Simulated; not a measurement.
# Relaxation around an O vacancy in In₆WO₁₂

An O vacancy in In₆WO₁₂, a crystal with space group R3̄: charge state +2, in a supercell of 56 atoms. The atoms were relaxed with PBEsol.

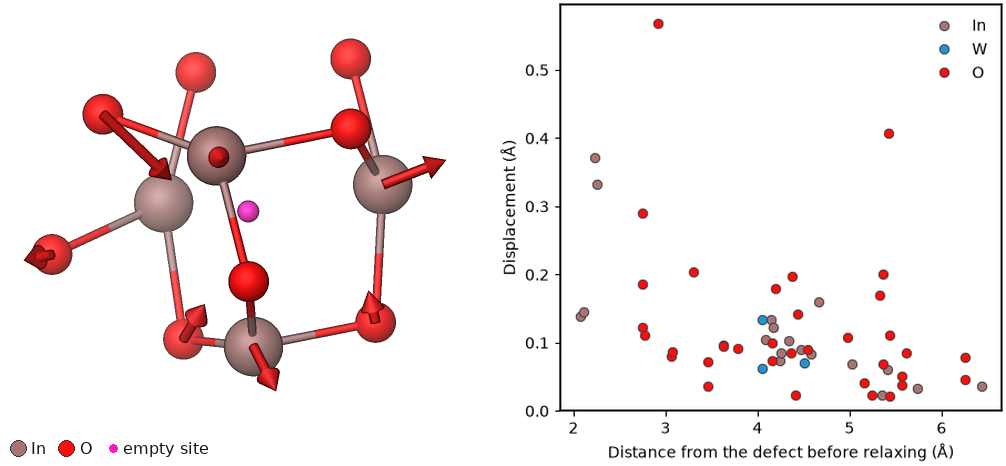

Left: the surroundings of the defect before relaxing, with arrows 3 times as long as the displacements. Right: how far each atom moves.

The nearest neighbours of the empty site are four In. Their distance from it grows from 2.17 to 2.38 Å on average. Five O from farther out come as near as that, 2.38–2.67 Å away. The largest displacement is 0.57 Å; beyond 4.5 Å, half the shortest distance between a defect and its periodic image, no atom moves by more than 0.41 Å.

The run (relaxation of atoms, PBEsol, In18W3O35, 56 atoms, charge +2, k-mesh 1×1×1, cutoff 420 eV) took 41 s on 4 threads of Arm Neoverse V1, shared host.
